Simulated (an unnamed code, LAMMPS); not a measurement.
# Which site? N in place of O in amorphous ZrO2 at 4.89 g/cm^3 (84 atoms)

Aim: make N in place of O at several sites of amorphous ZrO2 at 4.89 g/cm^3 (84 atoms), relax each, and compare their energies.

Calculated with the unnamed code; Kohn-Sham DFT, PBE, PAW (set soft_2), plane waves.

### 1. Set-up

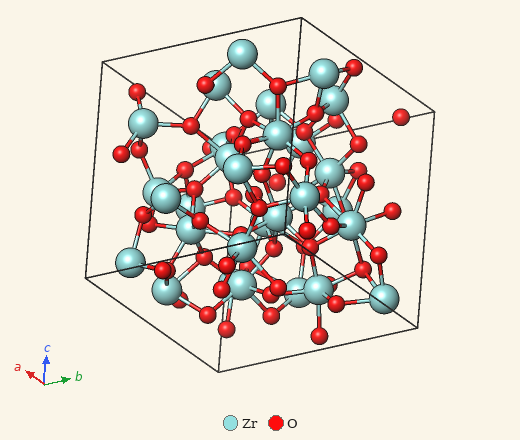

Start, viewed from a free direction; zirconium light teal, oxygen red. Bonds to atoms that aren't drawn are left out. Some periodic images of atoms are drawn too.

The cell holds 84 atoms: 28 Zr and 56 O. Cell: a = 10.544 Å, b = 10.544 Å, c = 10.544 Å, α = 90.0°, β = 90.0°, γ = 90.0°. 84 atoms (28 Zr, 56 O) placed at random at 4.89 g/cm³, melted at 5000 K for 10 ps at fixed volume with the Morse and Coulomb pair potential with partial charges (Pedone, Malavasi, Menziani, Cormack and Segre, J. Phys. Chem. B 110, 11780 (2006)). Quenched from 5000 K to 300 K at 50 K/ps and fixed volume, held 5 ps, then minimised at fixed cell.

What the set-up can't give: The quench rate of 50 K/ps is orders of magnitude faster than experiment, which tends to freeze in extra defects. The starting topology of bonds comes from the classical model, and needn't be the one that DFT or experiment would give. Sampling is at Γ alone, for a cell whose shortest periodic width is 11 Å.

### 2. Single point at the start

The forces at the start show how far the geometry lies from a minimum of this functional.

Contents of input.yaml:

```yaml
crystal:
  lattice:
    - [10.5436, 0.0, 0.0]
    - [0.0, 10.5436, 0.0]
    - [0.0, 0.0, 10.5436]
  atoms:
    - { symbol: Zr, position: [0.6664, 0.28078, 0.31342] }
    - { symbol: Zr, position: [0.96913, 0.69006, 0.90798] }
    - { symbol: Zr, position: [0.04261, 0.07081, 0.37536] }
    - { symbol: Zr, position: [0.7299, 0.89466, 0.31074] }
    - { symbol: Zr, position: [0.44847, 0.4824, 0.94506] }
    - { symbol: Zr, position: [0.44543, 0.55953, 0.41226] }
    - { symbol: Zr, position: [0.69307, 0.56805, 0.15918] }
    - { symbol: Zr, position: [0.89441, 0.15795, 0.72901] }
    - { symbol: Zr, position: [0.31167, 0.3073, 0.20505] }
    - { symbol: Zr, position: [0.00183, 0.38055, 0.28999] }
    - { symbol: Zr, position: [0.78192, 0.43385, 0.89726] }
    - { symbol: Zr, position: [0.22139, 0.63723, 0.15514] }
    - { symbol: Zr, position: [0.71861, 0.93507, 0.87661] }
    - { symbol: Zr, position: [0.30532, 0.00995, 0.62506] }
    - { symbol: Zr, position: [0.61135, 0.05702, 0.55296] }
    - { symbol: Zr, position: [0.08357, 0.38729, 0.94406] }
    - { symbol: Zr, position: [0.36275, 0.20376, 0.84207] }
    - { symbol: Zr, position: [0.23094, 0.34541, 0.52453] }
    - { symbol: Zr, position: [0.70661, 0.71632, 0.6419] }
    - { symbol: Zr, position: [0.60114, 0.40404, 0.64585] }
    - { symbol: Zr, position: [0.01404, 0.55514, 0.62575] }
    - { symbol: Zr, position: [0.17806, 0.9451, 0.0685] }
    - { symbol: Zr, position: [0.44169, 0.79658, 0.9011] }
    - { symbol: Zr, position: [0.98467, 0.72502, 0.36345] }
    - { symbol: Zr, position: [0.87053, 0.13111, 0.10104] }
    - { symbol: Zr, position: [0.51023, 0.06998, 0.1441] }
    - { symbol: Zr, position: [0.26429, 0.67939, 0.667] }
    - { symbol: Zr, position: [0.35073, 0.87078, 0.34827] }
    - { symbol: O, position: [0.37702, 0.72176, 0.51173] }
    - { symbol: O, position: [0.29141, 0.7838, 0.02851] }
    - { symbol: O, position: [0.59121, 0.81567, 0.77262] }
    - { symbol: O, position: [0.03023, 0.41187, 0.48622] }
    - { symbol: O, position: [0.5427, 0.96032, 0.97508] }
    - { symbol: O, position: [0.2736, 0.37197, 0.89762] }
    - { symbol: O, position: [0.87227, 0.65808, 0.53972] }
    - { symbol: O, position: [0.95282, 0.50155, 0.81138] }
    - { symbol: O, position: [0.31989, 0.8544, 0.7404] }
    - { symbol: O, position: [0.43885, 0.992, 0.48348] }
    - { symbol: O, position: [0.68887, 0.07996, 0.3694] }
    - { symbol: O, position: [0.40678, 0.21457, 0.04469] }
    - { symbol: O, position: [0.50343, 0.34684, 0.80731] }
    - { symbol: O, position: [0.53863, 0.90273, 0.2565] }
    - { symbol: O, position: [0.97914, 0.11876, 0.55804] }
    - { symbol: O, position: [0.47292, 0.08771, 0.71182] }
    - { symbol: O, position: [0.08719, 0.69706, 0.75113] }
    - { symbol: O, position: [0.6399, 0.26354, 0.51459] }
    - { symbol: O, position: [0.17104, 0.23023, 0.36575] }
    - { symbol: O, position: [0.47256, 0.22051, 0.28232] }
    - { symbol: O, position: [0.77439, 0.95275, 0.12274] }
    - { symbol: O, position: [0.38813, 0.62124, 0.81545] }
    - { symbol: O, position: [0.80805, 0.42587, 0.26159] }
    - { symbol: O, position: [0.82838, 0.78369, 0.80158] }
    - { symbol: O, position: [0.34298, 0.4837, 0.11039] }
    - { symbol: O, position: [0.28972, 0.44198, 0.35615] }
    - { symbol: O, position: [0.76832, 0.31213, 0.74072] }
    - { symbol: O, position: [0.05062, 0.06117, 0.16428] }
    - { symbol: O, position: [0.73996, 0.03709, 0.69967] }
    - { symbol: O, position: [0.32247, 0.00337, 0.19449] }
    - { symbol: O, position: [0.04166, 0.25432, 0.80783] }
    - { symbol: O, position: [0.26736, 0.19894, 0.65158] }
    - { symbol: O, position: [0.12609, 0.33837, 0.13667] }
    - { symbol: O, position: [0.1494, 0.80541, 0.24553] }
    - { symbol: O, position: [0.54332, 0.66149, 0.01927] }
    - { symbol: O, position: [0.10449, 0.57684, 0.00369] }
    - { symbol: O, position: [0.90943, 0.20479, 0.28992] }
    - { symbol: O, position: [0.67933, 0.18334, 0.13747] }
    - { symbol: O, position: [0.92318, 0.91111, 0.36582] }
    - { symbol: O, position: [0.78857, 0.70775, 0.27122] }
    - { symbol: O, position: [0.11815, 0.68183, 0.50576] }
    - { symbol: O, position: [0.68887, 0.54631, 0.75971] }
    - { symbol: O, position: [0.4229, 0.41379, 0.55273] }
    - { symbol: O, position: [0.57234, 0.4709, 0.28951] }
    - { symbol: O, position: [0.82732, 0.59446, 0.01221] }
    - { symbol: O, position: [0.19832, 0.9672, 0.46093] }
    - { symbol: O, position: [0.90099, 0.32103, 0.01344] }
    - { symbol: O, position: [0.25285, 0.05308, 0.91494] }
    - { symbol: O, position: [0.19843, 0.49297, 0.64983] }
    - { symbol: O, position: [0.02713, 0.8505, 0.99303] }
    - { symbol: O, position: [0.62933, 0.43484, 0.01964] }
    - { symbol: O, position: [0.67877, 0.86284, 0.50642] }
    - { symbol: O, position: [0.05613, 0.5698, 0.26271] }
    - { symbol: O, position: [0.84832, 0.08087, 0.91012] }
    - { symbol: O, position: [0.37206, 0.68593, 0.27666] }
    - { symbol: O, position: [0.60474, 0.57739, 0.5352] }
kpoints:
  mp_grid: { grid: [1, 1, 1] }
hamiltonian:
  xc: pbe
scf:
  occupations: { method: fermi_dirac, width: 0.025 }
output:
  forces: true
```

Command:

```sh
$ dft run input.yaml --threads 4 --pin off --max-ram 8192MiB --backend cpu --events-out ev --progress --plain --runs-dir out
```

Numbers of over 12 decimals in the logs are rounded to 6 here.

Log:

```text
Engine: dft, x86_64-unknown-linux-gnu
Pseudopotentials: kind: paw
Pseudopotential: Zr, paw, valence charge 12, recommended cutoff 420 eV (normal), Zr.paw
Pseudopotential: O, paw, valence charge 6, recommended cutoff 420 eV (normal), O.paw
[... 5 lines on functional and potentials left out ...]
Crystal: 84 atoms, lattice volume = 1172.106 Å³
Basis set: ecut = 420 eV, 22983 PW (Γ), exchange–correlation on 144×144×144 points (8 copies of the dense FFT grid, shifted against one another)
Bands: 420, of which v1, the nominal top of the filled ones, is band 336 counted from 1 (335 counted from 0)
Symmetry: 1 space group operations
Space group: P1 (ITA 1), of the structure as read, at distance tolerance 1.1e-4 Å
k-points: 1
[... 5 lines on functional and potentials left out ...]
Initial density: superposition of atomic densities (neutral atoms: chi_scale 0, normalization atom), corrected by the library's trained network
Initial wavefunctions: pseudopotential atomic-orbital guess
Functional: x = pbe(κ = 0.804, μ = 0.219515), c = pbe(β = 0.066725)
SCF iter   1: F=—  HF=-149056.535111 eV  |F-HF|=—  |Δ(HF+E_count)|=         —  Δρ=4.03e-3  dr2=1.52e-1  ethr=1.77e-3  ⟨swp⟩=5.0  Hψ=1567  notcnv=0  defer=41
preconditioner: auto → Resta (q_TF=auto, 2.487 Å⁻¹)  ε∞=3.8  [insulator: Δε(μ)=3.156 eV  Ē_g=16.022 eV  σ=0.025 eV  W_gap=1.00  n_scr=304 (ndim 8)  ℏωp=26.9 eV  f_vac=0.077  D(μ)=0.00/eV (n_scr^D=0)  ε∞_Penn≈3.8]
SCF iter   2: F=—  HF=-149056.519114 eV  |F-HF|=—  |Δ(HF+E_count)|=   1.60e-2  Δρ=2.13e-3  dr2=2.64e-2  ethr=2.27e-5  ⟨swp⟩=2.0  Hψ=826  notcnv=0  defer=77
SCF iter   3: F=—  HF=-149056.522268 eV  |F-HF|=—  |Δ(HF+E_count)|=   3.15e-3  Δρ=9.74e-4  dr2=7.53e-3  ethr=3.93e-6  ⟨swp⟩=2.0  Hψ=545  notcnv=0  defer=46
automatic band count: iteration 3 solves 389 bands in place of 420: the levels show a gap, and the empty bands left out lie too high to hold charge; the band table lists the bands solved (type scf.n_extra_bands for more)
SCF iter   4: F=—  HF=-149056.524867 eV  |F-HF|=—  |Δ(HF+E_count)|=   2.60e-3  Δρ=2.36e-4  dr2=6.42e-4  ethr=1.12e-6  ⟨swp⟩=2.0  Hψ=520  notcnv=0  defer=46
SCF iter   5: F=—  HF=-149056.525307 eV  |F-HF|=—  |Δ(HF+E_count)|=   4.40e-4  Δρ=1.81e-4  dr2=3.78e-4  ethr=9.56e-8  ⟨swp⟩=2.0  Hψ=520  notcnv=0  defer=46
SCF iter   6: F=—  HF=-149056.525323 eV  |F-HF|=—  |Δ(HF+E_count)|=   1.64e-5  Δρ=5.62e-5  dr2=3.78e-5  ethr=5.63e-8  ⟨swp⟩=2.0  Hψ=517  notcnv=0  defer=46
SCF iter   7: F=—  HF=-149056.527983 eV  |F-HF|=—  |Δ(HF+E_count)|=   2.66e-3  Δρ=3.25e-5  dr2=1.29e-5  ethr=5.63e-9  ⟨swp⟩=2.0  Hψ=641  notcnv=0  defer=46
SCF iter   8: F=—  HF=-149056.527986 eV  |F-HF|=—  |Δ(HF+E_count)|=   2.34e-6  Δρ=1.10e-5  dr2=1.57e-6  ethr=1.92e-9  ⟨swp⟩=2.0  Hψ=545  notcnv=0  defer=46
SCF iter   9: F=—  HF=-149056.527987 eV  |F-HF|=—  |Δ(HF+E_count)|=   1.68e-6  Δρ=3.98e-6  dr2=2.52e-7  ethr=2.33e-10  ⟨swp⟩=2.0  Hψ=518  notcnv=0  defer=46
SCF iter  10: F=—  HF=-149056.527988 eV  |F-HF|=—  |Δ(HF+E_count)|=   2.36e-7  Δρ=3.94e-6  dr2=1.79e-7  ethr=1.49e-11  ⟨swp⟩=4.0  Hψ=1236  notcnv=0
SCF iter  11: F=-149056.527988 eV  HF=-149056.527988 eV  |F-HF|=8.67e-9  |Δ(HF+E_count)|=   3.46e-9  Δρ=8.43e-7  dr2=8.21e-9  ethr=1.49e-11  ⟨swp⟩=2.0  Hψ=1135  notcnv=0
SCF 1 converged in 11 iterations: F = -149056.527988 eV  dr2 = 8.21e-9
  greatest PAW one-centre occupation: 0.995 electrons in one spin orbital (limit 2), on the Zr atom at site 13 (counted from 0), in its partial waves of l = 0
SCF converged after 11 iterations
Free energy (F): -149056.527988 eV
Harris-Foulkes:  -149056.527988 eV  (|F-HF|=8.67e-9)
Internal energy: -149056.527988 eV  (E = F + TS)
E sigma→0 (E₀):  -149056.527988 eV
Fermi energy:    9.710755 eV
--- Per-component energies (eV) ---
  E_band       = -4249.241474
  E_kinetic    = 19105.215285
  E_local      = -44492.826978  (includes V_loc(G=0)·N_el)
  E_nonlocal   = 4801.669606
  E_hartree    = 15585.397662
  E_xc         = -8682.814078
  E_vxc        = -10646.083058  (∫ρ·V_xc dr)
  E_paw        = -91518.132836  (= ΣΔE_a)
  E_vpaw       = -4188.145781  (= ΣTr[D̂ρ^β])
  E_aug_tail   = 0.138262  (compensation charges beyond the density's cutoff)
  E_ewald      = -43855.174910
  E_smearing   = -0.000000  (= −TS)
  E_closure    = -0.000000  (closes the sum)
  Σ components = -149056.527988   (vs F -149056.527988, Δ=0.00e0)
--- Forces (eV/Å), atoms counted from 1 ---
  atom   1  Zr     0.04642875    -0.32476462    -0.21707509
  atom   2  Zr     0.80130017     1.67490452     0.78674994
  atom   3  Zr     0.03435024     0.10035264     1.41079327
  atom   4  Zr    -0.39828723     0.05959087    -0.92845083
  atom   5  Zr     0.45862406     0.93987136     0.07261412
  atom   6  Zr     0.18869267    -0.26523928     0.48474757
  atom   7  Zr     0.23047403     0.41680874    -0.38311427
  atom   8  Zr     1.19869600     1.93199885    -0.40566250
  atom   9  Zr     0.09766318     0.32937378     0.05854974
  atom  10  Zr    -0.19644146     0.29275644     0.50779233
  atom  11  Zr    -0.44537010    -0.18707442     0.01091801
  atom  12  Zr    -0.69419574     0.73770312     0.06026012
  atom  13  Zr     0.43516864    -0.25606830    -0.06529821
  atom  14  Zr     0.55379668     0.04720372    -0.48336515
[...]
atom  83  O      0.25935776     0.16803136    -0.15684166
  atom  84  O      0.11517545    -0.00027587     0.30087909
  max |Σ_I F_I| component: 3.60e-5 eV/Å
```

Wall time 14 s (4 threads of AMD EPYC 7B13 (Zen 3), shared host); peak memory 1.7 GiB; 48 s of CPU time.

In the SCF lines HF is the Harris–Foulkes energy and dr2 the Hartree energy of the density residual, in eV; the loop may stop once dr2 is under the threshold and the program's other checks hold. Hψ counts applications of the Hamiltonian.

The r.m.s. force at the start is 0.43 eV/Å.

### 3. Relaxation

With the cell held, the atoms are moved downhill towards a nearby minimum.

Contents of input.yaml:

```yaml
crystal:
  lattice:
    - [10.5436, 0.0, 0.0]
    - [0.0, 10.5436, 0.0]
    - [0.0, 0.0, 10.5436]
  atoms:
    [... the 84 atom lines of step 2 ...]
kpoints:
  mp_grid: { grid: [1, 1, 1] }
hamiltonian:
  xc: pbe
scf:
  occupations: { method: fermi_dirac, width: 0.025 }
output:
  forces: true
relax:
  f_tol: 0.05
  max_steps: 150
```

Log:

```text
[...]
Crystal: 84 atoms, lattice volume = 1172.106 Å³
Basis set: ecut = 420 eV, 22983 PW (Γ), exchange–correlation on 144×144×144 points (8 copies of the dense FFT grid, shifted against one another)
Bands: 420, of which v1, the nominal top of the filled ones, is band 336 counted from 1 (335 counted from 0)
Symmetry: 1 space group operations
[...]
k-points: 1
[...]
SCF iter   1: F=—  HF=-149056.535111 eV  |F-HF|=—  |Δ(HF+E_count)|=         —  Δρ=4.03e-3  dr2=1.52e-1  ethr=1.77e-3  ⟨swp⟩=5.0  Hψ=1567  notcnv=0  defer=41
[...]
SCF iter   5: F=—  HF=-149056.527936 eV  |F-HF|=—  |Δ(HF+E_count)|=   4.55e-4  Δρ=1.81e-4  dr2=3.80e-4  ethr=9.58e-8  ⟨swp⟩=2.0  Hψ=520  notcnv=0  defer=77
SCF iter   6: F=-149056.527974 eV  HF=-149056.527938 eV  |F-HF|=3.51e-5  |Δ(HF+E_count)|=   2.84e-6  Δρ=5.61e-5  dr2=3.79e-5  ethr=9.30e-9  ⟨swp⟩=3.0  Hψ=1355  notcnv=0
SCF 1 converged in 6 iterations: F = -149056.527974 eV  dr2 = 3.79e-5
[...]
relax step   1: F+E_penalty+E_count = -149056.52797359 eV  Δ(F+E_penalty+E_count) = +0.000e0 eV  max|allowed force component| = 1.933e0 eV/Å  Δτ_max = 0.0000 Å  (6 SCF iters, dr2 threshold 6.25e-5 eV, accepted)
[...]
relax step   2: F+E_penalty+E_count = -149057.45772670 eV  Δ(F+E_penalty+E_count) = -9.298e-1 eV  max|allowed force component| = 7.710e-1 eV/Å  Δτ_max = 0.1230 Å  (7 SCF iters, dr2 threshold 1.00e-4 eV, accepted)
[...]
relax step   3: F+E_penalty+E_count = -149057.88147365 eV  Δ(F+E_penalty+E_count) = -4.237e-1 eV  max|allowed force component| = 5.001e-1 eV/Å  Δτ_max = 0.0740 Å  (6 SCF iters, dr2 threshold 3.72e-5 eV, accepted)
relax step   4: F+E_penalty+E_count = -149058.24907080 eV  Δ(F+E_penalty+E_count) = -3.676e-1 eV  max|allowed force component| = 2.798e-1 eV/Å  Δτ_max = 0.2000 Å  (7 SCF iters, dr2 threshold 3.98e-5 eV, accepted)
relax step   5: F+E_penalty+E_count = -149058.38640810 eV  Δ(F+E_penalty+E_count) = -1.373e-1 eV  max|allowed force component| = 1.813e-1 eV/Å  Δτ_max = 0.2000 Å  (7 SCF iters, dr2 threshold 2.45e-5 eV, accepted)
relax step   6: F+E_penalty+E_count = -149058.36780822 eV  Δ(F+E_penalty+E_count) = +1.860e-2 eV  max|allowed force component| = 3.137e-1 eV/Å  Δτ_max = 0.2000 Å  (7 SCF iters, dr2 threshold 1.03e-5 eV, rejected (line search))
relax step   7: F+E_penalty+E_count = -149058.41407265 eV  Δ(F+E_penalty+E_count) = -2.766e-2 eV  max|allowed force component| = 1.269e-1 eV/Å  Δτ_max = 0.0950 Å  (10 SCF iters, accepted)
relax step   8: F+E_penalty+E_count = -149058.42305064 eV  Δ(F+E_penalty+E_count) = -8.978e-3 eV  max|allowed force component| = 8.210e-2 eV/Å  Δτ_max = 0.0919 Å  (7 SCF iters, dr2 threshold 6.76e-6 eV, accepted)
relax step   9: F+E_penalty+E_count = -149058.42484813 eV  Δ(F+E_penalty+E_count) = -1.797e-3 eV  max|allowed force component| = 3.972e-2 eV/Å  Δτ_max = 0.0781 Å  (7 SCF iters, dr2 threshold 2.82e-6 eV, accepted)
relax step  10: F+E_penalty+E_count = -149058.42484841 eV  Δ(F+E_penalty+E_count) = -2.845e-7 eV  max|allowed force component| = 3.972e-2 eV/Å  Δτ_max = 0.0000 Å  (4 SCF iters, accepted)
relax step  11: F+E_penalty+E_count = -149058.42548685 eV  Δ(F+E_penalty+E_count) = -6.384e-4 eV  max|allowed force component| = 1.373e-1 eV/Å  Δτ_max = 0.0756 Å  (9 SCF iters, accepted)
relax step  12: F+E_penalty+E_count = -149058.42738488 eV  Δ(F+E_penalty+E_count) = -1.898e-3 eV  max|allowed force component| = 3.477e-2 eV/Å  Δτ_max = 0.0179 Å  (4 SCF iters, dr2 threshold 1.88e-5 eV, accepted)
[...]
relax step  13: F+E_penalty+E_count = -149058.42738878 eV  Δ(F+E_penalty+E_count) = -3.900e-6 eV  max|allowed force component| = 3.589e-2 eV/Å  Δτ_max = 0.0000 Å  (4 SCF iters, accepted)
SCF converged after 4 iterations
Free energy (F): -149058.427389 eV
[...]
Internal energy: -149058.427389 eV  (E = F + TS)
E sigma→0 (E₀):  -149058.427389 eV
Fermi energy:    9.711744 eV
[...]
Σ components = -149058.427389   (vs F -149058.427389, Δ=0.00e0)
--- Forces (eV/Å), atoms counted from 1 ---
  atom   1  Zr    -0.00399908    -0.00646787     0.00711701
  atom   2  Zr     0.01024250     0.00143687     0.00053217
  atom   3  Zr     0.02018736     0.01393341    -0.00231840
  atom   4  Zr    -0.01243330     0.01317801    -0.00945773
[...]
atom  84  O     -0.00448227     0.01042692     0.00045918
  max |Σ_I F_I| component: 9.73e-5 eV/Å
--- Relaxed structure (13 steps of the walk, 12 accepted, 0 SCFs on fresh bases) ---
  F+E_penalty+E_count = -149058.42738878 eV   max|allowed force component| = 3.589e-2 eV/Å
  atoms:
    - { symbol: Zr, position: [0.673347, 0.276124, 0.323247] }
    - { symbol: Zr, position: [0.976736, 0.694257, 0.910508] }
    - { symbol: Zr, position: [0.034548, 0.076229, 0.394791] }
    - { symbol: Zr, position: [0.730310, 0.889949, 0.319163] }
[...]
- { symbol: O, position: [0.594354, 0.576206, 0.544879] }
```

It took 100 s on 4 threads; peak memory 1.7 GiB; 6.2 min of CPU time.

The relaxation converged after 13 steps, 1.90 eV below its start, with a largest force component of 0.036 eV/Å.

(Part 1 of 3 ends here.)

[Logs are printed without paths, hosts, clocks, repeated set-up lines and the standing remarks that a program may print on its own settings, such as how far it seeks lower states.]

[Hosts, paths, dates, database ids (printed as entryN), source tags and the programs' standing remarks are cut or masked in the printed files.]
